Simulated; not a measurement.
## Cost against accuracy in the optics of BiS (model structure)

How far do the settings move the optical read-outs of BiS (model structure)? The cell was made here by substitution or stacking, whether or not such a phase is known.

Method: DFT, PBE, plane-wave PAW, default files, scalar-relativistic, independent-particle optical response without local fields.

### Step 1. Starting point

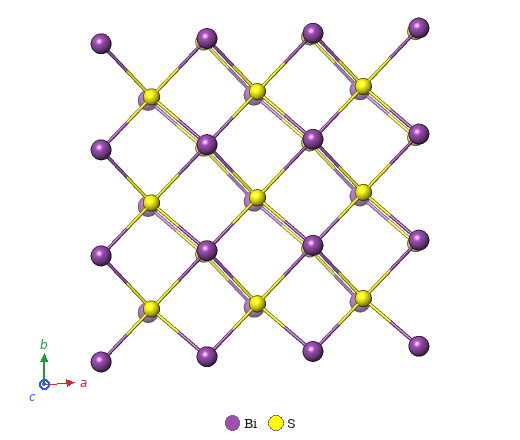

The starting structure, seen from above (bismuth purple, sulfur yellow). 3×3×1 cells are drawn. Some periodic images of atoms are drawn too.

The cell holds 4 atoms: 2 Bi and 2 S. Its edges and angles: a = 4.041 Å, b = 4.041 Å, c = 30.243 Å, α = 90.0°, β = 90.0°, γ = 87.2°. All Se replaced by S in a single layer of BiSe. Vacuum lies along c. The height across the vacuum is the one that the program set for its solve, not the one typed.

### Step 2. Relaxation

The structure was built or cut out here, so it is relaxed before any spectrum is computed.

This step: DFT, PBE, plane-wave PAW, default files, scalar-relativistic, relaxation.

The input, input.yaml:

```yaml
crystal:
  lattice:
    - [4.04101305, 0.0, 0.0]
    - [0.20037739, 4.03604204, 0.0]
    - [0.0, 0.0, 19.3923721]
  atoms:
    - { symbol: Bi, position: [0.0, 0.0, 0.58306069] }
    - { symbol: Bi, position: [0.44455791, 0.44455791, 0.41693931] }
    - { symbol: S, position: [0.96915538, 0.96915538, 0.44557899] }
    - { symbol: S, position: [0.47540253, 0.47540253, 0.55442101] }
  periodic: [true, true, false]
kpoints:
  mp_grid: { grid: [7, 7, 1] }
scf:
  occupations: { method: fermi_dirac, width: 0.05 }
hamiltonian:
  xc: pbe
  pseudopotentials: { kind: paw }
output:
  forces: true
  stress: true
relax:
  f_tol: 0.02
  max_steps: 50
  cell: {}
```

The run is started by

```
$ dft run input.yaml --threads 4 --pin off --max-ram 8192MiB --backend cpu --events-out ev --progress --plain --runs-dir out
```

Numbers of over 12 decimals in the logs are rounded to 6 here.

Output:

```text
[...]
cell:  # Å, volume = 482.7741 Å³
    - [3.994698, -0.079586, 0]
    - [0.118593, 3.993730, 0]
    - [0, 0, 30.242975]
  atoms:
    - { symbol: Bi, position: [-0.00736717, -0.00736717, 0.378280] }
    - { symbol: Bi, position: [0.451925, 0.451925, 0.262939] }
    - { symbol: S, position: [0.988355, 0.988355, 0.279157] }
    - { symbol: S, position: [0.456203, 0.456203, 0.362062] }
[key lines of the parts left out:]
SCF converged after 6 iterations
Free energy (F): -26597.259566 eV
Fermi energy:    -3.800849 eV
P = ½ c Tr σ = 0.0169 N/m
```

Elapsed: 92 s, on 4 threads of AMD EPYC 7R43, shared host; peak memory 0.89 GiB; 4.9 min of CPU time.

With the open boundary the program solves in a cell lengthened to 30.2 Å along the normal; volumes below are of that cell.

Relaxation path:

```csv
step,energy less that of the first step (eV),largest force component (eV/Å),volume (Å³)
1,0.0000,0.8291,493.25
2,-0.1659,0.0939,501.26
3,-0.1866,0.0670,498.99
4,-0.1954,0.0542,495.87
5,-0.2017,0.0925,492.21
6,-0.1740,0.1933,467.65
7,-0.2158,0.0725,484.62
8,-0.2178,0.0490,480.17
9,-0.2199,0.0042,482.52
10,-0.2196,0.0241,483.43
11,-0.2200,0.0108,483.08
12,-0.2201,0.0027,482.77
13*,-0.2197,0.0028,482.77
```

Relaxation steps marked * repeat the geometry before them on a plane-wave basis chosen anew for their cell, so energy and pressure can jump there. Relaxation steps 6, 10 were tried and not accepted.

Forces are held to the 4 operations that the run works with; a distortion that breaks them can't arise in this run.

```csv
cell as run,before,after,change
a (Å),4.041,3.995,-1.1 %
b (Å),4.041,3.995,-1.1 %
γ (°),87.16,89.44,+2.6 %
```

The atoms that moved most (Å, along periodic axes as changes of fractional coordinates times the final cell, across vacuum about the mean position):

```csv
atom,dx,dy,dz,length
S3,0.079,0.075,-0.198,0.226
S4,-0.079,-0.075,0.198,0.226
Bi1,-0.030,-0.029,0.133,0.140
Bi2,0.030,0.029,-0.133,0.140
```

Final coordinates:

```cif
data_structure
_symmetry_space_group_name_H-M 'P 1'
_symmetry_Int_Tables_number 1
_cell_length_a 3.9955
_cell_length_b 3.9955
_cell_length_c 30.2430
_cell_angle_alpha 90.000
_cell_angle_beta 90.000
_cell_angle_gamma 89.440
_cell_volume 482.77
loop_
_atom_site_label
_atom_site_type_symbol
_atom_site_fract_x
_atom_site_fract_y
_atom_site_fract_z
_atom_site_occupancy
Bi1 Bi 0.99263 0.99263 0.37828 1
Bi2 Bi 0.45193 0.45193 0.26294 1
S3 S 0.98836 0.98836 0.27916 1
S4 S 0.45620 0.45620 0.36206 1
```

The relaxation ends with a largest force component of 0.0028 eV/Å.

### Step 3. Spectrum

The spectrum is a sum over vertical transitions between filled and empty bands at the fixed density, so many empty bands are needed.

This step: DFT, PBE, plane-wave PAW, default files, scalar-relativistic, independent-particle optical response without local fields.

The input, input.yaml:

```yaml
crystal:
  lattice:
    - [3.9946976039, -0.0795857477, 0.0]
    - [0.1185929494, 3.9937299045, 0.0]
    - [0.0, 0.0, 18.49]
  atoms:
    - { symbol: Bi, position: [-0.0073671738, -0.0073671738, 0.5943283071] }
    - { symbol: Bi, position: [0.4519250838, 0.4519250838, 0.4056716929] }
    - { symbol: S, position: [0.9883551868, 0.9883551868, 0.432198063] }
    - { symbol: S, position: [0.4562027232, 0.4562027232, 0.567801937] }
kpoints:
  mp_grid: { grid: [9, 9, 1] }
scf:
  occupations: { method: fermi_dirac, width: 0.1 }
hamiltonian:
  xc: pbe
  pseudopotentials: { kind: paw }
output:
  optics:
    e_range: [0, 10]
    de: 0.05
    sigma: 0.1
    drude_damping: 0.1
    nscf_kmesh: { grid: [16, 16, 1] }
    bands: { spectra_wanted_up_to: 10 }
```

Output:

```text
[...]
Crystal: 4 atoms, lattice volume = 295.159 Å³
Basis set: ecut = 420 eV, 5785 PW (Γ)
Bands: 26, of which v1, the nominal top of the filled ones, is band 21 counted from 1 (20 counted from 0)
[...]
k-points: 25 of 81
[...]
SCF 1 converged in 10 iterations: F = -26597.284230 eV  dr2 = 2.15e-12
[...]
SCF converged after 10 iterations
Free energy (F): -26597.284230 eV
[...]
Fermi energy:    0.976170 eV
[...]
(head of the table of spectra)
# intraband_term = drude
# n_periodic_directions = 2
# eps1_interband_at_0(xx yy zz xy xz yz) = 57.829467 58.751391 7.281669 -9.284792 -1.697979 -1.615771
# eps1_interband_at_0_completed(xx yy zz) = 57.874550 58.796485 7.327445
# k_sum = mesh_cells
# eps2_relative_error = 0.0020
# drude_weight_relative_error = 0.0029
# eps1_interband_at_0_relative_error = 0.0065
# f_sum_interband_n_eff(xx yy zz) = 25.503577 25.499722 26.622124
# f_sum_interband_n_eff_momentum_only(xx yy zz) = 22.511453 22.505253 23.556728
# fermi_ev = 0.949736
# fermi_mp_grid = 16 16 1
# fermi_mp_shift = 0 0 0
# occupation_method = fermi_dirac
# smearing_width_ev = 1e-1
# drude_damping_ev = 1e-1
# drude_plasma_energy_squared_ev2(xx yy zz xy xz yz) = 6.024588 6.037614 0.000000 -0.131189 0.000000 0.000000
# drude_plasma_energy_ev(xx yy zz) = 2.454504 2.457156 0.000000
# f_sum_intraband_n_eff(xx yy zz) = 1.289642 1.292430 0.000000
# f_sum_n_eff(xx yy zz) = 26.793219 26.792152 26.622124 of n_electrons = 42.000000
```

Elapsed: 2.3 min, on 4 threads; peak memory 2.4 GiB; 8.7 min of CPU time.

Numbers from this step:

```
strongest absorbance peak                           : 3.329 eV
peak absorbance                                     : 20.60 %
bands summed                                        : 75
spectra valid up to                                 : 16.59 eV
program's estimate of the k-sum error in Im epsilon : 0.2 %
electrons in the f-sum                              : 26.79
```

The absorbance of the free sheet, E ∥ x or y has structure finer than the step of the table below, so its rows give means over 0.5 eV, whole bins alone (the curve runs from 0.3 to 10 eV). Peaks (eV: height): 1.10: 16.3, 3.35: 20.5, 5.70: 12.3, 8.60: 11.6.

Absorbance of the free sheet, E ∥ x or y against photon energy; means over each step:

```csv
photon energy (eV),"absorbance of the free sheet, E ∥ x or y (%)"
1.0,14.3
1.5,7.44
2.0,4.30
2.5,12.8
3.0,18.8
3.5,17.7
4.0,12.0
4.5,8.72
5.0,7.70
5.5,9.46
6.0,9.14
6.5,6.59
7.0,5.89
7.5,5.49
8.0,6.57
8.5,9.55
9.0,7.96
9.5,6.89
```

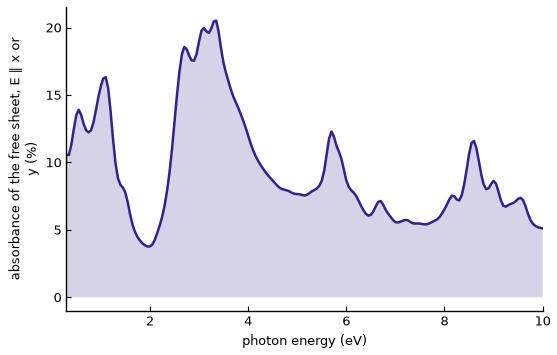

Absorbance of the free sheet, E ∥ x or y, plotted against photon energy.

### Step 4. Spin-orbit coupling

Spin-orbit coupling splits p, d and f bands, most on heavy atoms, and doubles the states to solve for.

This step: DFT, PBE, plane-wave PAW, default files, with spin-orbit coupling, independent-particle optical response without local fields.

Edit input.yaml of step 3 so:

```diff
@@ -16,3 +16,6 @@
   xc: pbe
-  pseudopotentials: { kind: paw }
+  pseudopotentials: { kind: paw_fr }
+magnetization:
+  noncollinear: true
+  spin_orbit: true
 output:
```

Output:

```text
Engine: dft, x86_64-unknown-linux-gnu
Pseudopotentials: kind: paw_fr
Pseudopotential: Bi, paw_fr, valence charge 15, recommended cutoff 420 eV (normal), Bi.paw#standard-fr
Pseudopotential: S, paw_fr, valence charge 6, recommended cutoff 420 eV (normal), S.paw#standard-fr
Functional definition: PBE
  parameter kappa = 0.804
  parameter beta = 0.066725
  exchange = pbe_x(kappa = kappa, mu = beta*pi^2/3)
  correlation = pbe_c(beta = beta)
non-collinear run that drives no moment, with spin-orbit: no starting moment large enough to seed its density (crystal.atoms[].spin), no starting occupations that ask for one, no magnetisation constraint and no magnetic field, so the semilocal B_xc is pinned to zero
Crystal: 4 atoms, lattice volume = 295.159 Å³
Basis set: ecut = 420 eV, 5785 PW (Γ)
Bands: 52, of which v1, the nominal top of the filled ones, is band 42 counted from 1 (41 counted from 0)
Symmetry: 4 space group operations + 4 with time reversal
Magnetic group: BNS 12.59 (UNI 66), of the structure as read, at distance tolerance 6.7e-5 Å
k-points: 25 of 81
Projection manifold: j_resolved (fully-relativistic pseudo-atomic orbitals)
Non-local potential: Bi, projectors of the file, l = 0: 2, l = 1: 4, l = 2: 4, l = 3: 4
Non-local potential: S, projectors of the file, l = 0: 2, l = 1: 4, l = 2: 4
PAW form: soft (Blöchl's): semilocal exchange-correlation on the pseudo side does not see the compensation charge
PAW one-centre angular grid: Bi, 590 points (default); XC on 96 Gauss nodes
PAW one-centre angular grid: S, 110 points (default); XC on 64 Gauss nodes
Initial density: superposition of atomic densities (neutral atoms: chi_scale 0, normalization atom)
Initial wavefunctions: pseudopotential atomic-orbital guess
Functional: x = pbe(κ = 0.804, μ = 0.219515), c = pbe(β = 0.066725)
SCF iter   1: F=—  HF=-26681.941619 eV  |F-HF|=—  |Δ(HF+E_count)|=         —  Δρ=1.98e-2  dr2=3.15e0  dr2_m=0.00e0 (ungated)  ethr=3.10e-3  |M|=0.00e0 ∫|m|=0.00e0 μB  |m|>n=0.0e0 m-floor=0.0e0 τ_xc=0.0e0  β_m=1.00  ⟨swp⟩=10.4  Hψ=3478  notcnv=0
preconditioner: auto → LDOS  [metal: Δε(μ)=0.061 eV  Ē_g=8.753 eV  σ=0.100 eV  W_gap=0.15  n_scr=38 (ndim 8)  ℏωp=10.1 eV  f_vac=0.585  D(μ)=1.46/eV (n_scr^D=4)  β→1.0]
spin=Noncollinear: LDOS preconditioning applied to the charge; magnetization (m_x, m_y, m_z) channels mix plain (no charge-response kernel on spin).
SCF iter   2: F=—  HF=-26681.258790 eV  |F-HF|=—  |Δ(HF+E_count)|=   6.83e-1  Δρ=8.71e-3  dr2=4.83e-1  dr2_m=0.00e0 (ungated)  ethr=3.10e-3  |M|=0.00e0 ∫|m|=0.00e0 μB  |m|>n=0.0e0 m-floor=0.0e0 τ_xc=0.0e0  β_m=0.88  ⟨swp⟩=4.0  Hψ=1253  notcnv=0  defer=16
SCF iter   3: F=—  HF=-26681.164675 eV  |F-HF|=—  |Δ(HF+E_count)|=   9.41e-2  Δρ=1.96e-3  dr2=3.74e-2  dr2_m=0.00e0 (ungated)  ethr=1.15e-3  |M|=0.00e0 ∫|m|=0.00e0 μB  |m|>n=0.0e0 m-floor=0.0e0 τ_xc=0.0e0  β_m=0.80  ⟨swp⟩=3.8  Hψ=1173  notcnv=0  defer=14
SCF iter   4: F=—  HF=-26681.158379 eV  |F-HF|=—  |Δ(HF+E_count)|=   6.30e-3  Δρ=6.86e-4  dr2=2.76e-3  dr2_m=0.00e0 (ungated)  ethr=8.91e-5  |M|=0.00e0 ∫|m|=0.00e0 μB  |m|>n=0.0e0 m-floor=0.0e0 τ_xc=0.0e0  β_m=0.71  ⟨swp⟩=2.8  Hψ=1277  notcnv=0  defer=14
SCF iter   5: F=—  HF=-26681.157904 eV  |F-HF|=—  |Δ(HF+E_count)|=   4.75e-4  Δρ=1.16e-4  dr2=4.19e-5  dr2_m=0.00e0 (ungated)  ethr=6.56e-6  |M|=0.00e0 ∫|m|=0.00e0 μB  |m|>n=0.0e0 m-floor=0.0e0 τ_xc=0.0e0  β_m=0.82  ⟨swp⟩=3.0  Hψ=1180  notcnv=0  defer=14
SCF iter   6: F=—  HF=-26681.157942 eV  |F-HF|=—  |Δ(HF+E_count)|=   3.82e-5  Δρ=3.36e-5  dr2=4.21e-6  dr2_m=0.00e0 (ungated)  ethr=9.97e-8  |M|=0.00e0 ∫|m|=0.00e0 μB  |m|>n=0.0e0 m-floor=0.0e0 τ_xc=0.0e0  β_m=0.72  ⟨swp⟩=2.0  Hψ=1134  notcnv=0  defer=14
SCF iter   7: F=—  HF=-26681.157978 eV  |F-HF|=—  |Δ(HF+E_count)|=   3.58e-5  Δρ=5.82e-6  dr2=1.21e-7  dr2_m=0.00e0 (ungated)  ethr=1.00e-8  |M|=0.00e0 ∫|m|=0.00e0 μB  |m|>n=0.0e0 m-floor=0.0e0 τ_xc=0.0e0  β_m=0.86  ⟨swp⟩=2.9  Hψ=1225  notcnv=0  defer=14
SCF iter   8: F=—  HF=-26681.157978 eV  |F-HF|=—  |Δ(HF+E_count)|=   6.58e-8  Δρ=1.76e-6  dr2=1.01e-8  dr2_m=0.00e0 (ungated)  ethr=2.88e-10  |M|=0.00e0 ∫|m|=0.00e0 μB  |m|>n=0.0e0 m-floor=0.0e0 τ_xc=0.0e0  β_m=0.80  ⟨swp⟩=3.0  Hψ=1399  notcnv=0  defer=14
SCF iter   9: F=—  HF=-26681.157978 eV  |F-HF|=—  |Δ(HF+E_count)|=  6.98e-10  Δρ=4.52e-7  dr2=6.31e-10  dr2_m=0.00e0 (ungated)  ethr=2.41e-11  |M|=0.00e0 ∫|m|=0.00e0 μB  |m|>n=0.0e0 m-floor=0.0e0 τ_xc=0.0e0  β_m=0.78  ⟨swp⟩=2.0  Hψ=1121  notcnv=0  defer=14
SCF iter  10: F=—  HF=-26681.157978 eV  |F-HF|=—  |Δ(HF+E_count)|=  1.09e-11  Δρ=1.36e-7  dr2=6.55e-11  dr2_m=0.00e0 (ungated)  ethr=1.50e-12  |M|=0.00e0 ∫|m|=0.00e0 μB  |m|>n=0.0e0 m-floor=0.0e0 τ_xc=0.0e0  β_m=0.73  ⟨swp⟩=2.0  Hψ=1187  notcnv=0  defer=14
SCF iter  11: F=-26681.157978 eV  HF=-26681.157978 eV  |F-HF|=2.55e-11  |Δ(HF+E_count)|=  2.18e-11  Δρ=3.12e-8  dr2=2.81e-12  dr2_m=0.00e0 (ungated)  ethr=1.00e-12  |M|=0.00e0 ∫|m|=0.00e0 μB  |m|>n=0.0e0 m-floor=0.0e0 τ_xc=0.0e0  ⟨swp⟩=7.3  Hψ=1807  notcnv=0
SCF 1 converged in 11 iterations: F = -26681.157978 eV  dr2 = 2.81e-12
[...]
NSCF: frozen V_eff on 73 k-points
```

Wall time 25 min (4 threads); peak memory 6.5 GiB.

The run was cut off at the time limit after its SCF cycle had converged; no result of it is taken.

### Step 5. Biaxial strain, x -4.0 %, y -4.0 %

How does the response follow a deformation of the cell?

This step: DFT, PBE, plane-wave PAW, default files, scalar-relativistic, independent-particle optical response without local fields.

input.yaml, the sections that differ from step 4:

```yaml
crystal:
  lattice:
    - [3.8349096997, -0.0764023178, 0.0]
    - [0.1138492314, 3.8339807083, 0.0]
    - [0.0, 0.0, 18.49]
  atoms:
    - { symbol: Bi, position: [-0.0073671738, -0.0073671738, 0.5943283071] }
    - { symbol: Bi, position: [0.4519250838, 0.4519250838, 0.4056716929] }
    - { symbol: S, position: [0.9883551868, 0.9883551868, 0.432198063] }
    - { symbol: S, position: [0.4562027232, 0.4562027232, 0.567801937] }
hamiltonian:
  xc: pbe
  pseudopotentials: { kind: paw }
# kpoints, scf, output: as in step 4
# magnetization: removed
```

Output:

```text
[...]
Crystal: 4 atoms, lattice volume = 272.019 Å³
Basis set: ecut = 420 eV, 5329 PW (Γ)
Bands: 26, of which v1, the nominal top of the filled ones, is band 21 counted from 1 (20 counted from 0)
[...]
k-points: 25 of 81
[...]
SCF 1 converged in 10 iterations: F = -26597.038763 eV  dr2 = 3.94e-12
[...]
SCF converged after 10 iterations
Free energy (F): -26597.038763 eV
[...]
Fermi energy:    1.463259 eV
[...]
(head of the table of spectra)
# intraband_term = drude
# n_periodic_directions = 2
[...]
# eps1_interband_at_0_completed(xx yy zz) = 65.644661 66.704100 7.439152
# k_sum = mesh_cells
# eps2_relative_error = 0.0021
# drude_weight_relative_error = 0.0055
# eps1_interband_at_0_relative_error = 0.0065
# f_sum_interband_n_eff(xx yy zz) = 26.038197 26.037710 26.856385
# f_sum_interband_n_eff_momentum_only(xx yy zz) = 22.874969 22.873078 23.653035
# fermi_ev = 1.435043
# fermi_mp_grid = 16 16 1
# fermi_mp_shift = 0 0 0
# occupation_method = fermi_dirac
# smearing_width_ev = 1e-1
# drude_damping_ev = 1e-1
[...]
# drude_plasma_energy_ev(xx yy zz) = 2.404128 2.403094 0.000000
# f_sum_intraband_n_eff(xx yy zz) = 1.140248 1.139268 0.000000
# f_sum_n_eff(xx yy zz) = 27.178445 27.176977 26.856385 of n_electrons = 42.000000
```

It took 1.9 min on 4 threads; peak memory 2.1 GiB; 7.2 min of CPU time.

Numbers from this step:

```
strongest absorbance peak                           : 2.855 eV
peak absorbance                                     : 22.33 %
bands summed                                        : 73
spectra valid up to                                 : 17.12 eV
program's estimate of the k-sum error in Im epsilon : 0.21 %
electrons in the f-sum                              : 27.18
```

The atoms keep their fractional positions in the strained cell; they aren't relaxed.

The absorbance of the free sheet has structure finer than the step of the table below, so its rows give means over 0.5 eV, whole bins alone (the curve runs from 0.3 to 10 eV). Peaks (eV: height): base run 1.10: 16.3, 3.35: 20.5, 5.70: 12.3, 8.60: 11.6; biaxial strain, x -4.0 %, y -4.0 % 0.60: 13.9, 2.85: 22.3, 5.80: 13.8, 7.10: 10.8, 8.80: 9.49.

The runs together. Absorbance of the free sheet against photon energy; means over each step:

```csv
photon energy (eV),base run (%),"biaxial strain, x -4.0 %, y -4.0 % (%)"
1.0,14.3,12.6
1.5,7.44,10.6
2.0,4.30,6.80
2.5,12.8,10.3
3.0,18.8,20.3
3.5,17.7,20.0
4.0,12.0,16.6
4.5,8.72,11.2
5.0,7.70,8.73
5.5,9.46,9.08
6.0,9.14,12.4
6.5,6.59,8.78
7.0,5.89,9.87
7.5,5.49,7.82
8.0,6.57,6.70
8.5,9.55,7.57
9.0,7.96,7.56
9.5,6.89,7.11
```

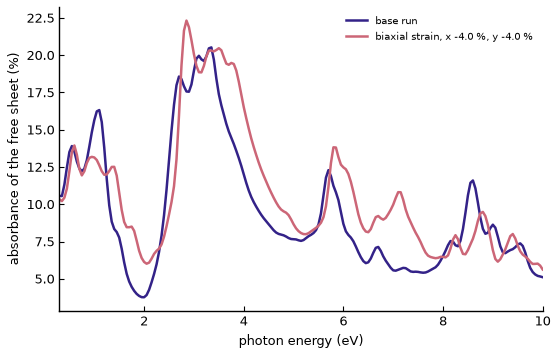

Absorbance of the free sheet against photon energy.

The strongest peak goes from 3.33 to 2.86 eV, at about the same cost.

### Step 6. A changed input

In this try the input is made faulty on purpose, to show what that does.

Edit input.yaml of step 5 so:

```diff
@@ -2,4 +2,4 @@
   lattice:
-    - [3.8349096997, -0.0764023178, 0.0]
-    - [0.1138492314, 3.8339807083, 0.0]
+    - [3.9946976039, -0.0795857477, 0.0]
+    - [0.1185929494, 3.9937299045, 0.0]
     - [0.0, 0.0, 18.49]
@@ -14,2 +14,3 @@
   occupations: { method: fermi_dirac, width: 0.1 }
+  max_iter: 60
 hamiltonian:
@@ -25 +26,2 @@
     bands: { spectra_wanted_up_to: 10 }
+    scheme: tetrahedron
```

Output:

```text
Error: YAML parse error: error: line 27 column 5: unknown variant `tetrahedron`, expected one of fermi_dirac, gaussian, methfessel_paxton
  --> <input>:27:5
   |
25 |     nscf_kmesh: { grid: [16, 16, 1] }
26 |     bands: { spectra_wanted_up_to: 10 }
27 |     scheme: tetrahedron
   |     ^ unknown variant `tetrahedron`, expected one of fermi_dirac, gaussian, methfessel_paxton
```

Run time: 0.08 s. Hardware: 4 threads; peak memory 0.03 GiB.

The run ended with an error.

The program's message: “Error: YAML parse error: error: line 27 column 5: unknown variant `tetrahedron`, expected one of fermi_dirac, gaussian, methfessel_paxton”

The change that led to it: output.optics.scheme = "tetrahedron".

The cure is to go back to the base run's input.

(Continued in part 2 of 2.)

[Logs are printed without paths, hosts, clocks, repeated set-up lines and the standing remarks that a program may print on its own settings, such as how far it seeks lower states.]

[Hosts, paths, dates, database ids (printed as entryN), source tags and the programs' standing remarks are cut or masked in the printed files.]
